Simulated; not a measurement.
# Vibrational modes of BaSi₂

BaSi₂ in the trigonal space group P3̄m1, with a = 4.045 Å and c = 5.192 Å. Drawn is one of the zone-centre modes. The arrows give direction and relative size of each atom's displacement. Modes computed with PBEsol by density-functional perturbation theory on 3 × 3 × 2 wavevectors (a plane-wave cutoff of 585 eV and 12 × 12 × 8 k-points).

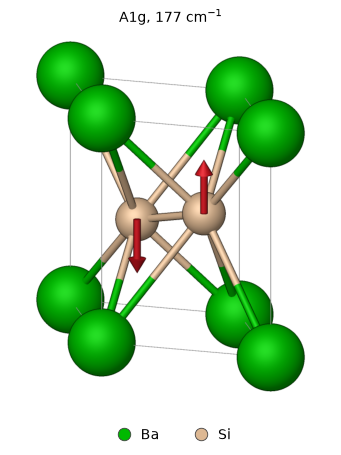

The A1g mode at 177 cm⁻¹: only Si atoms move.

The run (DFPT phonons and electron-phonon coupling, PBEsol, BaSi2, 3 atoms, k-mesh 12×12×8, cutoff 585 eV, q-mesh 3×3×2) took 6.3 min on 16 threads of Arm Neoverse V1, shared host.
